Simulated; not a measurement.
**Ta2O5: Wannier inputs, tried as typed**

Aim: run 2 Wannier inputs for Ta2O5 as typed, and read from each log whether it ends well.

Program: an electronic-structure code. Level of theory: plane waves, PAW; the settings change from run to run, as each input shows. These are calculated values, not measurements.

1 further run of the same task is left out (it didn't finish).

## Step 1: Starting point

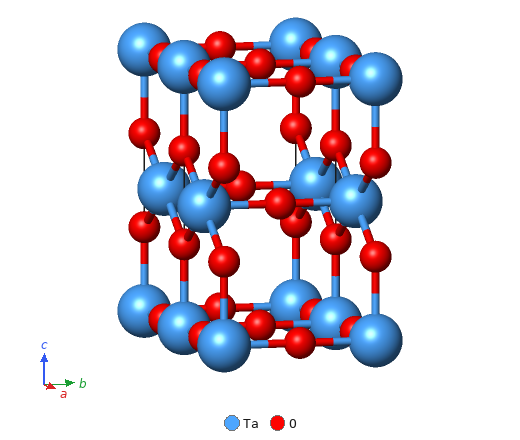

Start, viewed slightly off an axis; tantalum blue, oxygen red. 2×1×1 cells are drawn. Atoms on the faces are drawn again on the opposite ones.

Structure file:

```
CELL_PARAMETERS angstrom
3.66555 0.00000 0.00000
0.00000 3.85737 0.00000
0.00000 0.00000 6.45660
ATOMIC_POSITIONS crystal
Ta 0.50000 0.00000 0.50000
Ta 0.00000 0.00000 0.00000
O 0.00000 0.00000 0.32034
O 0.00000 0.00000 0.67966
O 0.50000 0.50000 0.50000
O 0.50000 0.00000 0.00000
O 0.00000 0.50000 0.00000
```

Cell and atoms come from an earlier r2SCAN relaxation. No run includes spin-orbit coupling, which matters for Ta.

## Step 2: Input 1

input.yaml

```yaml
crystal:
  lattice:
    - [3.6655548619, 0.0, 0.0]
    - [0.0, 3.8573711206, 0.0]
    - [0.0, 0.0, 6.4565992588]
  atoms:
    - { symbol: Ta, position: [0.5, 0.0, 0.5] }
    - { symbol: Ta, position: [0.0, 0.0, 0.0] }
    - { symbol: O, position: [0.0, 0.0, 0.3203418616] }
    - { symbol: O, position: [0.0, 0.0, 0.6796581384] }
    - { symbol: O, position: [0.5, 0.5, 0.5] }
    - { symbol: O, position: [0.5, 0.0, 0.0] }
    - { symbol: O, position: [0.0, 0.5, 0.0] }
kpoints:
  mp_grid: { grid: [6, 6, 4] }
  band_path:
    path:
      - [[0.0, 0.0, 0.0], [0.5, 0.0, 0.0], [0.5, 0.5, 0.0], [0.0, 0.5, 0.0], [0.0, 0.0, 0.0], [0.0, 0.0, 0.5], [0.5, 0.0, 0.5], [0.5, 0.5, 0.5], [0.0, 0.5, 0.5], [0.0, 0.0, 0.5]]
      - [[0.5, 0.0, 0.0], [0.5, 0.0, 0.5]]
      - [[0.0, 0.5, 0.0], [0.0, 0.5, 0.5]]
      - [[0.5, 0.5, 0.0], [0.5, 0.5, 0.5]]
    npoints: 10
hamiltonian:
  xc: pbe
scf:
  occupations: { method: fixed }
  n_extra_bands: 6
output:
  forces: false
  stress: false
  eigenvalues: true
  wannier:
    kmesh: [4, 4, 4]
    projections: []
    minimise: true
    write_hr: true
    conv_tol: 1.0e-08
    max_iter: 1000
```

On the command line:

```
> dft run input.yaml --threads 4 --pin off --max-ram 5529MiB --backend cpu --events-out ev --progress --plain --runs-dir out
```

Log:

```text
Error: invalid value for `output.wannier.projections`: must list at least one trial orbital
```

Wall time 0.44 s (4 threads of Intel Xeon Platinum 8488C (Sapphire Rapids), shared host); peak memory 0.081 GiB.

Diagnosis: Refused before any calculation. No trial orbital is listed. Fix: list the trial orbitals.

## Step 3: Input 2

Edit input.yaml of step 2 so:

```diff
@@ -26,3 +26,3 @@
   occupations: { method: fixed }
-  n_extra_bands: 6
+  n_extra_bands: 25
 output:
@@ -33,3 +33,3 @@
     kmesh: [4, 4, 4]
-    projections: []
+    projections: [{ species: Ta, l: d, shell: 5 }, { species: O, l: p, shell: 2 }]
     minimise: true
@@ -38 +38,6 @@
     max_iter: 1000
+    disentanglement: { window: [-12.93, 21.76] }
+  write_density: true
+  write_potential: true
+  elf: true
+  volumetric_format: npy
```

On the command line:

```
> dft run input.yaml --threads 4 --pin off --max-ram 5529MiB --backend cpu --events-out ev --progress --plain --runs-dir out
```

Log:

```text
Warning: RAYON_NUM_THREADS=4 ignored (pool sized by the plan → 4); use --threads N
scf.n_extra_bands = 25 over 28 filled bands (N_el = 56.0): the run solves 53 bands
Engine: dft, x86_64-unknown-linux-gnu
Pseudopotentials: kind: paw
Pseudopotential: Ta, paw, valence charge 13, recommended cutoff 420 eV (normal), Ta.paw
Pseudopotential: O, paw, valence charge 6, recommended cutoff 420 eV (normal), O.paw
Functional definition: PBE
  parameter kappa = 0.804
  parameter beta = 0.06672455060314922
  exchange = pbe_x(kappa = kappa, mu = beta*pi^2/3)
  correlation = pbe_c(beta = beta)
Crystal: 7 atoms, lattice volume = 91.292 Å³
Basis set: ecut = 420 eV, 1781 PW (Γ)
Bands: 53, of which v1, the nominal top of the filled ones, is band 28 counted from 1 (27 counted from 0)
Symmetry: 8 space group operations
Space group: Pmmm (ITA 47), of the structure as read, at distance tolerance 4.5e-5 Å
k-points: 48 of 144
Non-local potential: Ta, projectors of the file, l = 0: 3, l = 1: 2, l = 2: 2, l = 3: 1
Non-local potential: O, projectors of the file, l = 0: 2, l = 1: 2, l = 2: 1
PAW form: soft (Blöchl's): semilocal exchange-correlation on the pseudo side does not see the compensation charge
PAW one-centre angular grid: Ta, 590 points (default); XC on 64 Gauss nodes
PAW one-centre angular grid: O, 110 points (default); XC on 64 Gauss nodes
Initial density: superposition of atomic densities (neutral atoms: chi_scale 0, normalization atom), corrected by the library's trained network
Initial wavefunctions: pseudopotential atomic-orbital guess
Functional: x = pbe(κ = 0.804, μ = 0.2195149727645171), c = pbe(β = 0.06672455060314922)
SCF iter   1: F=—  HF=-22706.947396 eV  |F-HF|=—  |Δ(HF+E_count)|=         —  Δρ=7.78e-3  dr2=6.79e-2  ethr=1.77e-3  ⟨swp⟩=4.3  Hψ=8880  notcnv=0  defer=1063
preconditioner: auto → Resta (q_TF=auto, 2.515 Å⁻¹)  ε∞=2.9  [insulator: Δε(μ)=0.703 eV  Ē_g=18.071 eV  n_scr=20 (ndim 8)  ℏωp=24.6 eV  f_vac=0.100  ε∞_Penn≈2.9]
SCF iter   2: F=—  HF=-22706.935700 eV  |F-HF|=—  |Δ(HF+E_count)|=   1.17e-2  Δρ=4.37e-3  dr2=1.27e-2  ethr=1.21e-4  ⟨swp⟩=2.1  Hψ=3207  notcnv=0  defer=1095
SCF iter   3: F=—  HF=-22706.934181 eV  |F-HF|=—  |Δ(HF+E_count)|=   1.52e-3  Δρ=2.05e-3  dr2=3.81e-3  ethr=2.27e-5  ⟨swp⟩=2.0  Hψ=2606  notcnv=0  defer=1104
SCF iter   4: F=—  HF=-22706.934016 eV  |F-HF|=—  |Δ(HF+E_count)|=   1.65e-4  Δρ=5.05e-4  dr2=2.39e-4  ethr=6.80e-6  ⟨swp⟩=2.0  Hψ=2478  notcnv=0  defer=1104
SCF iter   5: F=—  HF=-22706.934053 eV  |F-HF|=—  |Δ(HF+E_count)|=   3.69e-5  Δρ=2.83e-4  dr2=5.87e-5  ethr=4.27e-7  ⟨swp⟩=2.0  Hψ=2535  notcnv=0  defer=957
SCF iter   6: F=—  HF=-22706.934059 eV  |F-HF|=—  |Δ(HF+E_count)|=   6.51e-6  Δρ=8.80e-5  dr2=4.94e-6  ethr=1.05e-7  ⟨swp⟩=2.0  Hψ=2530  notcnv=0  defer=880
SCF iter   7: F=—  HF=-22706.934065 eV  |F-HF|=—  |Δ(HF+E_count)|=   5.71e-6  Δρ=1.91e-5  dr2=3.04e-7  ethr=8.83e-9  ⟨swp⟩=2.1  Hψ=2579  notcnv=0  defer=880
SCF iter   8: F=—  HF=-22706.934065 eV  |F-HF|=—  |Δ(HF+E_count)|=   1.84e-7  Δρ=1.82e-5  dr2=2.50e-7  ethr=1.79e-10  ⟨swp⟩=12.1  Hψ=13991  notcnv=0
SCF iter   9: F=-22706.934065 eV  HF=-22706.934065 eV  |F-HF|=2.19e-8  |Δ(HF+E_count)|=   1.92e-8  Δρ=7.07e-6  dr2=3.71e-8  ethr=1.79e-10  ⟨swp⟩=1.0  Hψ=4860  notcnv=0
SCF 1 converged in 9 iterations: F = -22706.934065 eV  dr2 = 3.71e-8
NSCF: frozen V_eff on 124 k-points
NSCF: frozen V_eff on 31 k-points
the Wannier pass solved 31 of the 64 points of its mesh, and has the states at the others by symmetry: states obtained by the crystal's operations at points that were solved too leave a residual of 2.86e-13 eV (read by the count's bands and the next), within 1.11e-5 eV
SCF converged after 9 iterations
Free energy (F): -22706.934065 eV
Harris-Foulkes:  -22706.934065 eV  (|F-HF|=2.19e-8)
Internal energy: -22706.934065 eV  (E = F + TS)
E sigma→0 (E₀):  -22706.934065 eV
Fermi energy:    8.856353 eV
--- Per-component energies (eV) ---
  E_band       = -492.296441
  E_kinetic    = 1601.176156
  E_local      = -3791.857249  (includes V_loc(G=0)·N_el)
  E_nonlocal   = 268.124086
  E_hartree    = 1354.829377
  E_xc         = -802.564394
  E_vxc        = -874.212733  (∫ρ·V_xc dr)
  E_paw        = -17584.373237  (= ΣΔE_a)
  E_vpaw       = -405.198634  (= ΣTr[D̂ρ^β])
  E_aug_tail   = 0.012785  (compensation charges beyond the density's cutoff)
  E_ewald      = -3752.281590
  E_smearing   = -0.000000  (= −TS)
  E_closure    = 0.000000  (closes the sum)
  Σ components = -22706.934065   (vs F -22706.934065, Δ=0.00e0)
--- Band table (eV; the first three rows and the last of 48) ---
  k-point 0: bands = ["-61.1940", "-58.6948", "-27.7637", "-27.5078", "-27.3827", "-25.5660", "-25.4078", "-25.1950", "-10.3810", "-9.9992", "-9.6595", "-8.3456", "-8.3303", "1.9962", "3.0064", "5.0183", "5.0763", "5.1736", "5.6969", "5.8888", "6.1165", "6.4607", "6.7888", "6.9838", "7.1846", "7.8242", "8.0066", "8.1544", "9.3403", "9.7809", "10.1380", "11.0209", "11.2726", "12.2477", "13.5183", "15.0019", "15.3237", "16.8416", "17.4789", "17.7134", "19.1715", "20.5447", "22.8338", "22.9522", "23.9179", "24.0342", "24.4728", "25.3827", "25.5588", "25.9727", "26.6500", "26.8243", "27.3510"]
  k-point 1: bands = ["-61.1940", "-58.6948", "-27.7630", "-27.5079", "-27.3826", "-25.5661", "-25.4093", "-25.1950", "-10.3114", "-10.0073", "-9.5906", "-8.5656", "-8.2999", "2.4441", "3.0831", "4.9094", "5.1164", "5.1329", "5.6920", "5.7274", "6.2265", "6.4380", "6.6183", "6.7195", "6.9206", "7.5596", "7.9950", "8.1535", "9.6695", "9.7859", "10.2663", "11.2644", "11.3306", "12.0941", "14.1432", "15.0775", "15.0807", "16.5226", "16.9931", "17.7074", "19.9931", "20.6589", "22.3058", "22.9803", "23.8561", "24.0813", "24.1917", "24.3936", "25.5697", "25.7074", "27.1599", "27.2638", "28.5276"]
  k-point 2: bands = ["-61.1940", "-58.6948", "-27.7623", "-27.5079", "-27.3826", "-25.5661", "-25.4107", "-25.1950", "-10.2379", "-10.0196", "-9.4690", "-8.8088", "-8.2970", "3.0579", "3.1706", "4.7864", "5.0968", "5.1517", "5.6456", "5.6897", "5.7196", "6.3709", "6.4147", "6.6092", "6.8719", "7.4741", "7.9845", "8.1524", "9.7909", "9.9994", "10.4146", "11.2561", "11.6658", "11.9205", "14.6952", "14.8033", "15.3524", "15.8179", "16.9057", "17.6750", "20.7278", "20.9060", "22.0962", "22.4043", "22.9442", "24.3167", "24.3420", "24.4911", "25.2715", "25.5645", "27.7896", "28.3251", "28.4473"]
  k-point 47: bands = ["-61.1916", "-58.6928", "-27.7398", "-27.6192", "-27.4919", "-25.8138", "-25.3891", "-25.3114", "-9.1291", "-8.8779", "-8.5410", "-7.5683", "-6.7772", "1.2776", "1.6088", "2.1490", "2.7780", "3.1509", "3.1673", "4.3156", "4.6608", "4.7086", "5.2688", "5.2769", "5.5506", "6.4922", "7.9017", "8.8564", "9.8085", "12.1422", "12.4418", "13.2118", "14.6884", "14.9286", "16.5312", "16.5689", "17.5175", "17.9983", "18.3776", "20.3530", "20.4485", "21.1151", "21.6002", "22.3816", "23.8456", "24.6005", "24.8733", "24.9189", "25.5209", "25.7926", "26.1893", "27.6201", "27.6852"]
Error: a combination of the trial orbitals is all but absent from the optimal subspace at ik = 40: its weight there is 5.6e-15 of the largest combination's or less, which the computation cannot tell from zero, so that the projections give no starting gauge (the trial orbitals are those of output.wannier.projections, and ik = 40 is k-point 41 of the .win and .amn files); the windows of output.wannier.disentanglement select that subspace
```

It took 45 s on 4 threads of Intel Xeon Platinum 8488C (Sapphire Rapids), shared host; peak memory 0.62 GiB.

Diagnosis: It ended in an error. Some combination of the trial orbitals has almost no weight, at one k point, in the states chosen from the window. Fix: choose trial orbitals that match the bands, or move the windows as the message advises.

## Step 4: How the runs ended

```tsv
input	settings	ended	fault	time
1	PBE, 0 functions, 4×4×4	refused	no trial orbital is listed	0.44 s
2	PBE, 25 functions, 4×4×4, window -12.93 to 21.76 eV	stopped by an error	some combination of the trial orbitals has almost no weight, at one k point, in the states chosen from the window	45 s
```

In words: 1 refused, 1 stopped by an error. No run passed without a fault or warning, so no result is quoted.
